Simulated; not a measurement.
# Charge state +1 of Li_i (6-fold void) in LiLaO2 (P2_1/c)

Aim: the structure, spin and electronic states of Li_i (6-fold void) in LiLaO2 (P2_1/c) with charge +1. The model is a cell of 64 host atoms with 1 Li put in.

Main program and level: unnamed code; plane-wave PAW DFT, PBEsol; relaxation and single points of a defect supercell at fixed charge in a uniform background.

## 1. The structure

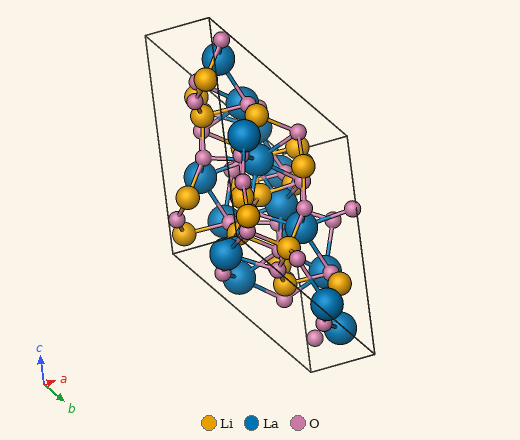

Start, viewed slightly off an axis; lithium orange, lanthanum blue, oxygen pink. Bonds to atoms that aren't drawn are left out. Some periodic images of atoms are drawn too.

The cell holds 65 atoms: 17 Li, 16 La and 32 O. Cell: a = 10.981 Å, b = 9.563 Å, c = 10.981 Å, α = 111.2°, β = 111.8°, γ = 111.1°. It derives from LiLaO2 (space group P2_1/c). Nearest the centre at fractional (0.166, 0.562, 0.500): Li65 at 0.00 Å, Li5 at 2.01 Å, O61 at 2.02 Å, O34 at 2.03 Å, La22 at 2.04 Å, O46 at 2.05 Å, La17 at 2.09 Å, O43 at 2.55 Å. The cell carries charge +1.

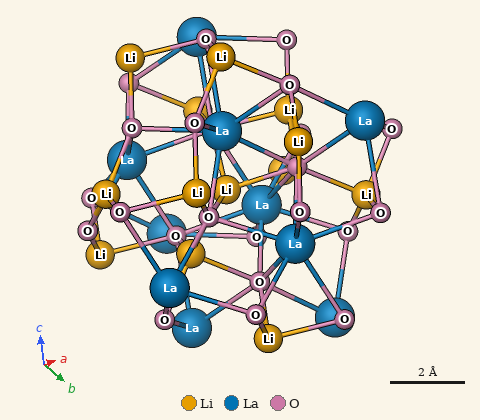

The atoms within 5 Å of the centre.

Screening for the image-charge correction: ε∞ = (4.50, 4.58, 4.51), ε0 = principal values (19.87, 20.07, 24.42), computed on the host (DFPT, PBEsol).

The cell's shortest repeat is 9.6 Å.

## 2. Relaxing the atoms, PBEsol

Each atom starts 0.05 Å or so off its site in a random direction. Forces are taken at one point at (¼, ¼, ¼). The cell holds 1 electron fewer than the neutral one, with a uniform background that keeps it neutral on the whole.

Input file qp1.relax/input.yaml:

```yaml
crystal:
  lattice:
    - [-7.10172383, 6.15869257, 5.67639954]
    - [4.55785073, -6.15869257, 5.72242795]
    - [7.10172383, 6.15869257, -5.67639954]
  atoms:
    - { symbol: Li, position: [0.33570452, 0.3238903, 0.34722589] }
    - { symbol: Li, position: [0.33570452, 0.8238903, 0.84722589] }
    - { symbol: Li, position: [0.83570452, 0.3238903, 0.84722589] }
    - { symbol: Li, position: [0.83570452, 0.8238903, 0.34722589] }
    - { symbol: Li, position: [0.02333559, 0.4261097, 0.26181421] }
    - { symbol: Li, position: [0.02333559, 0.9261097, 0.76181421] }
    - { symbol: Li, position: [0.52333559, 0.4261097, 0.76181421] }
    - { symbol: Li, position: [0.52333559, 0.9261097, 0.26181421] }
    - { symbol: Li, position: [0.16429548, 0.1761097, 0.65277411] }
    - { symbol: Li, position: [0.16429548, 0.6761097, 0.15277411] }
    - { symbol: Li, position: [0.66429548, 0.1761097, 0.15277411] }
    - { symbol: Li, position: [0.66429548, 0.6761097, 0.65277411] }
    - { symbol: Li, position: [0.47666441, 0.0738903, 0.73818579] }
    - { symbol: Li, position: [0.47666441, 0.5738903, 0.23818579] }
    - { symbol: Li, position: [0.97666441, 0.0738903, 0.23818579] }
    - { symbol: Li, position: [0.97666441, 0.5738903, 0.73818579] }
    - { symbol: La, position: [0.31346854, 0.49787746, 0.61403179] }
    - { symbol: La, position: [0.31346854, 0.99787746, 0.11403179] }
    - { symbol: La, position: [0.81346854, 0.49787746, 0.11403179] }
    - { symbol: La, position: [0.81346854, 0.99787746, 0.61403179] }
    - { symbol: La, position: [0.11615433, 0.25212254, 0.06559107] }
    - { symbol: La, position: [0.11615433, 0.75212254, 0.56559107] }
    - { symbol: La, position: [0.61615433, 0.25212254, 0.56559107] }
    - { symbol: La, position: [0.61615433, 0.75212254, 0.06559107] }
    - { symbol: La, position: [0.18653146, 0.00212254, 0.38596821] }
    - { symbol: La, position: [0.18653146, 0.50212254, 0.88596821] }
    - { symbol: La, position: [0.68653146, 0.00212254, 0.88596821] }
    - { symbol: La, position: [0.68653146, 0.50212254, 0.38596821] }
    - { symbol: La, position: [0.38384567, 0.24787746, 0.93440893] }
    - { symbol: La, position: [0.38384567, 0.74787746, 0.43440893] }
    - { symbol: La, position: [0.88384567, 0.24787746, 0.43440893] }
    - { symbol: La, position: [0.88384567, 0.74787746, 0.93440893] }
    - { symbol: O, position: [0.12729314, 0.05250471, 0.16469353] }
    - { symbol: O, position: [0.12729314, 0.55250471, 0.66469353] }
    - { symbol: O, position: [0.62729314, 0.05250471, 0.66469353] }
    - { symbol: O, position: [0.62729314, 0.55250471, 0.16469353] }
    - { symbol: O, position: [0.11218881, 0.19749529, 0.82478842] }
    - { symbol: O, position: [0.11218881, 0.69749529, 0.32478842] }
    - { symbol: O, position: [0.61218881, 0.19749529, 0.32478842] }
    - { symbol: O, position: [0.61218881, 0.69749529, 0.82478842] }
    - { symbol: O, position: [0.37270686, 0.44749529, 0.83530647] }
    - { symbol: O, position: [0.37270686, 0.94749529, 0.33530647] }
    - { symbol: O, position: [0.87270686, 0.44749529, 0.33530647] }
    - { symbol: O, position: [0.87270686, 0.94749529, 0.83530647] }
    - { symbol: O, position: [0.38781119, 0.30250471, 0.17521158] }
    - { symbol: O, position: [0.38781119, 0.80250471, 0.67521158] }
    - { symbol: O, position: [0.88781119, 0.30250471, 0.67521158] }
    - { symbol: O, position: [0.88781119, 0.80250471, 0.17521158] }
    - { symbol: O, position: [0.08328271, 0.18499896, 0.47130777] }
    - { symbol: O, position: [0.08328271, 0.68499896, 0.97130777] }
    - { symbol: O, position: [0.58328271, 0.18499896, 0.97130777] }
    - { symbol: O, position: [0.58328271, 0.68499896, 0.47130777] }
    - { symbol: O, position: [0.28630881, 0.06500104, 0.64828375] }
    - { symbol: O, position: [0.28630881, 0.56500104, 0.14828375] }
    - { symbol: O, position: [0.78630881, 0.06500104, 0.14828375] }
    - { symbol: O, position: [0.78630881, 0.56500104, 0.64828375] }
    - { symbol: O, position: [0.41671729, 0.31500104, 0.52869223] }
    - { symbol: O, position: [0.41671729, 0.81500104, 0.02869223] }
    - { symbol: O, position: [0.91671729, 0.31500104, 0.02869223] }
    - { symbol: O, position: [0.91671729, 0.81500104, 0.52869223] }
    - { symbol: O, position: [0.21369119, 0.43499896, 0.35171625] }
    - { symbol: O, position: [0.21369119, 0.93499896, 0.85171625] }
    - { symbol: O, position: [0.71369119, 0.43499896, 0.85171625] }
    - { symbol: O, position: [0.71369119, 0.93499896, 0.35171625] }
  supercell: [1, 1, 1]
  defects:
    - { interstitial: { symbol: Li, position: [0.165651, 0.562447, 0.500362] } }
total_charge: 1
basis:
  ecutwfc: 420
  xc_grid: 2
hamiltonian:
  xc: pbesol
kpoints:
  mp_grid: { grid: [1, 1, 1], shift: [0.25, 0.25, 0.25] }
scf:
  occupations: { method: fixed }
  max_iter: 100
output:
  forces: true
  charged_corrections:
    epsilon: [4.5, 4.58, 4.51]
    static_epsilon: [[20.94, 0.0, 1.74], [0.0, 19.87, 0.0], [1.74, 0.0, 23.55]]
relax:
  f_tol: 0.02
  max_steps: 80
  random_displacement: { amplitude: 0.05, seed: 376 }
checkpoint:
  write: "../qp1.relax.run"
  compress: false
  write_wavefunctions: true
  write_every: 100000
```

On the command line:

```bash
$ dft run input.yaml --threads 4 --pin off --max-ram 7536MiB --backend cpu --events-out ev --progress --plain --runs-dir out
```

Numbers of over 12 decimals in the logs are rounded to 6 here.

Output:

```text
[... repeated set-up lines and file paths are left out, and long positions are rounded to six places ...]
Engine: dft, aarch64-unknown-linux-gnu
Pseudopotentials: kind: paw
Pseudopotential: Li, paw, valence charge 3, recommended cutoff 420 eV (normal), Li.paw
Pseudopotential: La, paw, valence charge 11, recommended cutoff 420 eV (normal), La.paw
Pseudopotential: O, paw, valence charge 6, recommended cutoff 420 eV (normal), O.paw
Functional definition: PBEsol
  exchange = pbesol_x
  correlation = pbesol_c
Crystal: 65 atoms, lattice volume = 819.245 Å³
Basis set: ecut = 420 eV, 16015 PW (Γ), exchange–correlation on 150×128×150 points (8 copies of the dense FFT grid, shifted against one another)
Bands: 274, of which v1, the nominal top of the filled ones, is band 209 counted from 1 (208 counted from 0)
Symmetry: 1 space group operations
k-points: 1
Non-local potential: Li, projectors of the file, l = 0: 3, l = 1: 2, l = 2: 1
Non-local potential: La, projectors of the file, l = 0: 3, l = 1: 2, l = 2: 2, l = 3: 3
Non-local potential: O, projectors of the file, l = 0: 2, l = 1: 2, l = 2: 1
PAW form: soft (Blöchl's): semilocal exchange-correlation on the pseudo side does not see the compensation charge
PAW frozen core: La, regenerated for the run's functional, and the local potential with it (the file was generated under x = pbe(κ = 0.804, μ = 0.219515), c = pbe(β = 0.066725))
PAW frozen core: O, regenerated for the run's functional, and the local potential with it (the file was generated under x = pbe(κ = 0.804, μ = 0.219515), c = pbe(β = 0.066725))
PAW one-centre angular grid: Li, 110 points (default); XC on 64 Gauss nodes
PAW one-centre angular grid: La, 590 points (default); XC on 64 Gauss nodes
PAW one-centre angular grid: O, 110 points (default); XC on 64 Gauss nodes
Initial density: superposition of atomic densities (neutral atoms scaled as one to the charged cell's electrons: chi_scale 0, normalization atom), corrected by the library's trained network
Initial wavefunctions: pseudopotential atomic-orbital guess
Functional: x = pbesol(κ = 0.804, μ = 0.123457), c = pbesol(β = 0.046)
SCF iter   1: F=—  HF=-120086.762114 eV  |F-HF|=—  |Δ(HF+E_count)|=         —  Δρ=1.15e-2  dr2=1.05e0  ethr=1.77e-3  ⟨swp⟩=6.0  Hψ=825  notcnv=0  defer=62
preconditioner: auto → Resta (q_TF=auto, 2.439 Å⁻¹)  ε∞=5.0  [insulator: Δε(μ)=3.599 eV  Ē_g=12.109 eV  n_scr=202 (ndim 8)  ℏωp=24.3 eV  f_vac=0.000  ε∞_Penn≈5.0]
SCF iter   2: F=—  HF=-120086.558087 eV  |F-HF|=—  |Δ(HF+E_count)|=   2.04e-1  Δρ=4.23e-3  dr2=9.68e-2  ethr=2.51e-4  ⟨swp⟩=3.0  Hψ=464  notcnv=0  defer=63
SCF iter   3: F=—  HF=-120086.539251 eV  |F-HF|=—  |Δ(HF+E_count)|=   1.88e-2  Δρ=1.36e-3  dr2=1.41e-2  ethr=2.32e-5  ⟨swp⟩=3.0  Hψ=402  notcnv=0  defer=63
SCF iter   4: F=—  HF=-120086.538503 eV  |F-HF|=—  |Δ(HF+E_count)|=   7.48e-4  Δρ=3.49e-4  dr2=1.03e-3  ethr=3.38e-6  ⟨swp⟩=4.0  Hψ=411  notcnv=0  defer=63
SCF iter   5: F=—  HF=-120086.538450 eV  |F-HF|=—  |Δ(HF+E_count)|=   5.31e-5  Δρ=2.44e-4  dr2=4.49e-4  ethr=2.46e-7  ⟨swp⟩=2.0  Hψ=483  notcnv=0  defer=63
SCF iter   6: F=—  HF=-120086.538377 eV  |F-HF|=—  |Δ(HF+E_count)|=   7.32e-5  Δρ=4.01e-5  dr2=1.22e-5  ethr=1.07e-7  ⟨swp⟩=2.0  Hψ=389  notcnv=0  defer=63
SCF iter   7: F=-120086.538380 eV  HF=-120086.538381 eV  |F-HF|=8.04e-7  |Δ(HF+E_count)|=   4.21e-6  Δρ=1.71e-5  dr2=2.45e-6  ethr=2.39e-9  ⟨swp⟩=4.0  Hψ=905  notcnv=0
SCF 1 converged in 7 iterations: F = -120086.538380 eV  dr2 = 2.45e-6
  greatest PAW one-centre occupation: 1.001 electrons in one spin orbital (limit 2), on the Li atom at site 64 (counted from 0), in its partial waves of l = 0
relax step   1: F+E_penalty+E_count = -120086.53838010 eV  Δ(F+E_penalty+E_count) = +0.000e0 eV  max|allowed force component| = 6.401e0 eV/Å  Δτ_max = 0.0000 Å  (7 SCF iters, dr2 threshold 1.00e-5 eV, accepted)
[...]
relax step   2: F+E_penalty+E_count = -120088.65751518 eV  Δ(F+E_penalty+E_count) = -2.119e0 eV  max|allowed force component| = 1.005e0 eV/Å  Δτ_max = 0.1950 Å  (6 SCF iters, dr2 threshold 1.00e-4 eV, accepted)
relax step   3: F+E_penalty+E_count = -120089.25213550 eV  Δ(F+E_penalty+E_count) = -5.946e-1 eV  max|allowed force component| = 4.575e-1 eV/Å  Δτ_max = 0.2000 Å  (7 SCF iters, dr2 threshold 6.32e-5 eV, accepted)
relax step   4: F+E_penalty+E_count = -120089.32337940 eV  Δ(F+E_penalty+E_count) = -7.124e-2 eV  max|allowed force component| = 4.731e-1 eV/Å  Δτ_max = 0.2000 Å  (7 SCF iters, dr2 threshold 1.31e-5 eV, accepted)
relax step   5: F+E_penalty+E_count = -120089.38699749 eV  Δ(F+E_penalty+E_count) = -6.362e-2 eV  max|allowed force component| = 1.644e-1 eV/Å  Δτ_max = 0.0370 Å  (5 SCF iters, dr2 threshold 4.64e-5 eV, accepted)
relax step   6: F+E_penalty+E_count = -120089.46758198 eV  Δ(F+E_penalty+E_count) = -8.058e-2 eV  max|allowed force component| = 3.714e-1 eV/Å  Δτ_max = 0.2000 Å  (7 SCF iters, dr2 threshold 3.27e-6 eV, accepted)
relax step   7: F+E_penalty+E_count = -120089.51957327 eV  Δ(F+E_penalty+E_count) = -5.199e-2 eV  max|allowed force component| = 3.783e-1 eV/Å  Δτ_max = 0.1118 Å  (5 SCF iters, dr2 threshold 1.67e-5 eV, accepted)
[...]
relax step  19: F+E_penalty+E_count = -120090.88277861 eV  Δ(F+E_penalty+E_count) = -4.630e-2 eV  max|allowed force component| = 2.800e-1 eV/Å  Δτ_max = 0.1930 Å  (6 SCF iters, dr2 threshold 2.84e-5 eV, accepted)
relax step  20: F+E_penalty+E_count = -120090.90796383 eV  Δ(F+E_penalty+E_count) = -2.519e-2 eV  max|allowed force component| = 6.814e-2 eV/Å  Δτ_max = 0.2000 Å  (5 SCF iters, dr2 threshold 4.85e-5 eV, accepted)
relax step  21: F+E_penalty+E_count = -120090.91619251 eV  Δ(F+E_penalty+E_count) = -8.229e-3 eV  max|allowed force component| = 3.489e-2 eV/Å  Δτ_max = 0.1397 Å  (8 SCF iters, accepted)
relax step  22: F+E_penalty+E_count = -120090.91576873 eV  Δ(F+E_penalty+E_count) = +4.238e-4 eV  max|allowed force component| = 4.754e-2 eV/Å  Δτ_max = 0.0272 Å  (7 SCF iters, rejected (line search))
relax step  23: F+E_penalty+E_count = -120090.91752173 eV  Δ(F+E_penalty+E_count) = -1.329e-3 eV  max|allowed force component| = 1.658e-2 eV/Å  Δτ_max = 0.0132 Å  (7 SCF iters, accepted)
relax step  24: F+E_penalty+E_count = -120090.91825027 eV  Δ(F+E_penalty+E_count) = -7.285e-4 eV  max|allowed force component| = 2.606e-2 eV/Å  Δτ_max = 0.0261 Å  (7 SCF iters, accepted)
relax step  25: F+E_penalty+E_count = -120090.92143342 eV  Δ(F+E_penalty+E_count) = -3.183e-3 eV  max|allowed force component| = 1.622e-2 eV/Å  Δτ_max = 0.1195 Å  (8 SCF iters, accepted)
relax step  26: F+E_penalty+E_count = -120090.92079815 eV  Δ(F+E_penalty+E_count) = +6.353e-4 eV  max|allowed force component| = 3.208e-2 eV/Å  Δτ_max = 0.0682 Å  (7 SCF iters, rejected (line search))
[...]
relax step  27: F+E_penalty+E_count = -120090.92182862 eV  Δ(F+E_penalty+E_count) = -3.952e-4 eV  max|allowed force component| = 6.773e-3 eV/Å  Δτ_max = 0.0202 Å  (7 SCF iters, accepted)
NSCF: frozen V_eff on 1 k-points
the band table was solved once a step of the walk had ended and its energy, with any forces and stress, was formed, with the checks that follow a solve (1405 applications of the Hamiltonian). They found nothing against the state; [...]
SCF converged after 7 iterations
Free energy (F): -120090.921829 eV
Harris-Foulkes:  -120090.921829 eV  (|F-HF|=1.09e-8)
Internal energy: -120090.921829 eV  (E = F + TS)
E sigma→0 (E₀):  -120090.921829 eV
Fermi energy:    8.610608 eV
--- Per-component energies (eV) ---
  E_band       = -1303.916033
  E_kinetic    = 9086.189709
  E_local      = -16070.055381  (includes V_loc(G=0)·N_el)
  E_nonlocal   = 2549.477049
  E_hartree    = 5576.784034
  E_xc         = -4764.631781
  E_vxc        = -5633.685672  (∫ρ·V_xc dr)
  E_paw        = -90473.922069  (= ΣΔE_a)
  E_vpaw       = -2389.485876  (= ΣTr[D̂ρ^β])
  E_aug_tail   = 0.077611  (compensation charges beyond the density's cutoff)
  E_ewald      = -25998.682365
  E_core_change = 3.841364  (= ΣΔE_core)
  E_smearing   = -0.000000  (= −TS)
  E_closure    = -0.000000  (closes the sum)
  E_deformation_potential = 20.822487  (in the stress; not in F)
  Σ components = -120090.921829   (vs F -120090.921829, Δ=0.00e0)
--- Forces (eV/Å), atoms counted from 1 ---
  atom   1  Li     0.00039860     0.00016196    -0.00102048
  atom   2  Li    -0.00087006     0.00063142     0.00209096
  [... 2 atoms left out ...]
  atom   5  Li     0.00062251     0.00041904     0.00677443
  [... 11 atoms left out ...]
  atom  17  La     0.00109071     0.00162681    -0.00263525
  [... 4 atoms left out ...]
  atom  22  La    -0.00028360    -0.00312709    -0.00212902
  [... 7 atoms left out ...]
  atom  30  La    -0.00060650    -0.00093981    -0.00077980
  [... 3 atoms left out ...]
  atom  34  O      0.00123182     0.00071598     0.00080053
  [... 3 atoms left out ...]
  atom  38  O      0.00077728     0.00152500    -0.00041147
  [... 4 atoms left out ...]
  atom  43  O     -0.00130733     0.00217911     0.00146055
  [... 2 atoms left out ...]
  atom  46  O      0.00265706    -0.00017002     0.00043327
  [... 14 atoms left out ...]
  atom  61  O     -0.00029503    -0.00260720     0.00031986
  [... 3 atoms left out ...]
  atom  65  Li     0.00056580    -0.00135649    -0.00090325
  max |Σ_I F_I| component: 7.48e-5 eV/Å
--- Charged-cell corrections in eV (Makov–Payne, q = +1.000 e, ε = [[20.940, 0.000, 1.740], [0.000, 19.870, 0.000], [1.740, 0.000, 23.550]]) ---
  F (periodic)     = -120090.921829  (uncorrected; the corrections below are reported, never added to it)
  E_corr1          = +0.103348  (monopole, q²α_M/2ε̄L, of the cell on which ε is isotropic)
  F Makov-Payne    = -120090.818481  (F + E_corr1; no measured alignment; for a localised charge, not one spread in a band: unchecked)
  no potential alignment in this run, which stands beside a crystal: run the host's input off dft write-host-input, and read the two finished runs by dft place-levels (neither reads a slab, a wire or a sheet, whose cell leaves a vacuum)
--- Band table (eV) ---
  k-point 0: bands = ["-34.0416", "-34.0199", "-33.9109", "-33.8677", [... 266 left out ...] "14.1182", "14.1215", "14.1311", "14.1388"]
--- Relaxed structure (27 steps of the walk, 25 accepted, 0 SCFs on fresh bases) ---
  F+E_penalty+E_count = -120090.92182862 eV   max|allowed force component| = 6.773e-3 eV/Å
  atoms:
    - { symbol: Li, position: [0.389454, 0.395699, 0.377155] }
    - { symbol: Li, position: [0.323521, 0.808543, 0.845529] }
    [... 2 atoms left out ...]
    - { symbol: Li, position: [-0.192517, 0.259879, 0.155551] }
    [... 11 atoms left out ...]
    - { symbol: La, position: [0.311678, 0.494558, 0.613370] }
    [... 4 atoms left out ...]
    - { symbol: La, position: [0.132460, 0.769011, 0.574822] }
    [... 7 atoms left out ...]
    - { symbol: La, position: [0.394051, 0.759494, 0.440972] }
    [... 3 atoms left out ...]
    - { symbol: O, position: [0.132132, 0.555385, 0.672337] }
    [... 3 atoms left out ...]
    - { symbol: O, position: [0.123956, 0.714064, 0.329012] }
    [... 4 atoms left out ...]
    - { symbol: O, position: [0.898824, 0.465438, 0.347651] }
    [... 2 atoms left out ...]
    - { symbol: O, position: [0.388631, 0.792358, 0.673844] }
    [... 14 atoms left out ...]
    - { symbol: O, position: [0.227088, 0.448162, 0.358434] }
    [... 3 atoms left out ...]
    - { symbol: Li, position: [0.060853, 0.474785, 0.280078] }
```

It took 3.4 min on 4 threads of Arm Neoverse V2, shared host; peak memory 1.6 GiB.

Relaxation path (22 of 27):

```csv
step,energy less that of the first step (eV),largest force component (eV/Å)
1,0.0000,6.4008
2,-2.1191,1.0055
3,-2.7138,0.4575
5,-2.8486,0.1644
6,-2.9292,0.3714
7,-2.9812,0.3783
8,-3.0726,0.2044
10,-3.2651,0.3734
11,-3.3602,0.3426
12,-3.5081,0.3007
13,-3.6435,0.3202
15,-3.8904,0.4068
16,-4.0728,0.3414
17,-4.2060,0.2726
18,-4.2981,0.2143
20,-4.3696,0.0681
21,-4.3778,0.0349
22,-4.3774,0.0475
23,-4.3791,0.0166
25,-4.3831,0.0162
26,-4.3824,0.0321
27,-4.3834,0.0068
```

Relaxation steps 22, 26 were tried and not accepted.

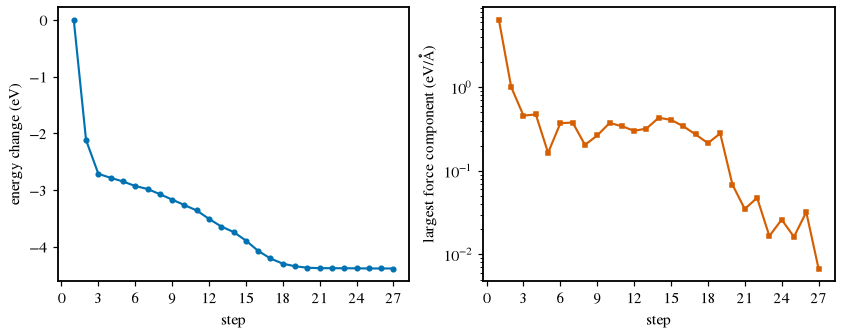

Energy and largest force along the relaxation.

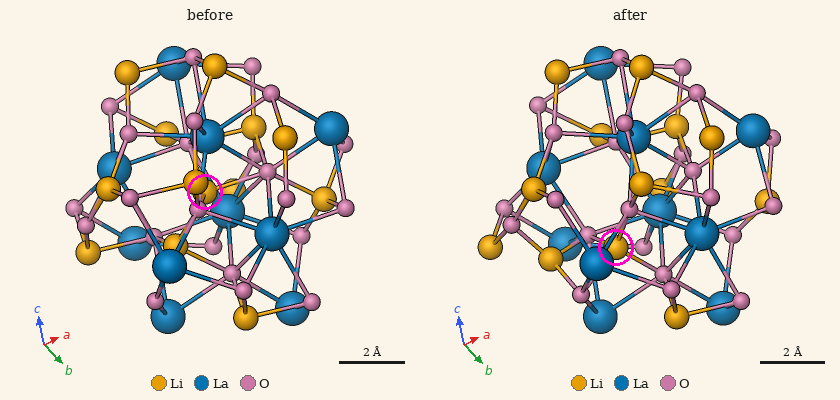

Before and after: the atoms that start within 5 Å of the centre. Li65, which moves most, is ringed if it is among them.

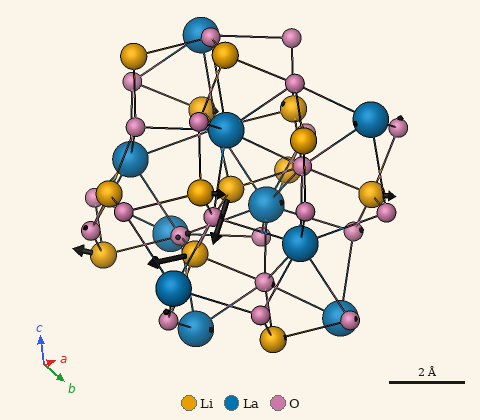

Displacements in the relaxation from the typed sites near the centre, scaled, the mean shift taken out; the longest in the cell stands for 1.90 Å.

The atoms that moved most (Å, from the sites as typed, ahead of the random displacement, the mean shift of all atoms taken out):

```csv
atom,dx,dy,dz,length
Li65,-1.218,-1.456,0.155,1.904
Li5,0.023,-0.954,-1.572,1.839
Li11,-0.180,-0.017,-0.820,0.839
Li1,0.160,0.079,0.548,0.576
Li13,0.177,0.048,0.501,0.534
Li4,0.164,0.061,0.490,0.520
O59,0.158,0.118,-0.145,0.245
Li16,0.063,0.028,0.229,0.239
```

The largest force component ends at 0.0068 eV/Å, within the tolerance of 0.02 eV/Å. The energy fell by 4.38 eV, counted from the randomly displaced start.

Neighbours of Li65 at the end:

```csv
atom,distance (Å)
O61,1.862
O38,1.922
O59,1.944
O43,2.153
Li5,2.204
La19,2.834
La30,2.910
La21,2.922
Li10,2.976
```

[end of part 1 of 2]

[Logs are printed without paths, hosts, clocks, repeated set-up lines and the standing remarks that a program may print on its own settings, such as how far it seeks lower states.]

[Hosts, paths, dates, database ids (printed as entryN), source tags and the programs' standing remarks are cut or masked in the printed files.]

[A defect's name tells the site on which it was built; relaxed atoms can leave that site.]

[For some hosts the program warned that the k-mesh of the response run may be too coarse for force constants and the static dielectric constant; such warnings are not shown here.]
